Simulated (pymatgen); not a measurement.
# Which cubic lattice, and how large?

The plot shows the powder lines of a cubic crystal, for X-rays of 0.4592 Å. The first six lines stand at 2θ = 5.65°, 9.24°, 10.84°, 11.32°, 13.08° and 16.03°. What is the lattice, and how long is the edge of its cell?

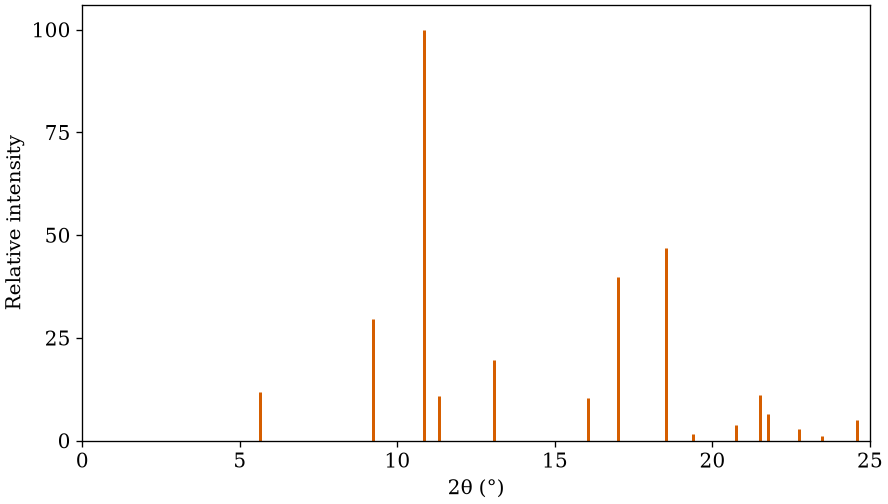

**Answer.**

For a cubic cell sin² θ = λ²(h² + k² + l²)/(4a²), so the values of sin² θ stand to each other as sums of three squares. Divided by the first they become whole only when multiplied by 3:

```
2θ (°)   sin² θ  ratio to the first  × 3  hkl  a (Å)
  5.65  0.00243               1.000    3  111  8.069
  9.24  0.00649               2.671    8  220  8.062
 10.84  0.00892               3.673   11  311  8.062
 11.32  0.00973               4.004   12  222  8.064
 13.08  0.01297               5.341   16  400  8.063
 16.03  0.01944               8.004   24  422  8.067
```

The sums 3, 8, 11, 12, 16, 24 belong to indices that are all even or all odd ((111), (220), (311), (222), (400), (422)), which marks a face-centred lattice. Each line then gives a = λ√(h² + k² + l²)/(2 sin θ); the mean is 8.065 Å. The lines were computed for Co₃O₄ (space group Fd3̄m) with a = 8.065 Å. Lines under 1 % of the strongest are left out.

The run (pymatgen, X-ray powder pattern, Co3O4) took 2 s on 1 thread of Arm Neoverse V1, shared host.
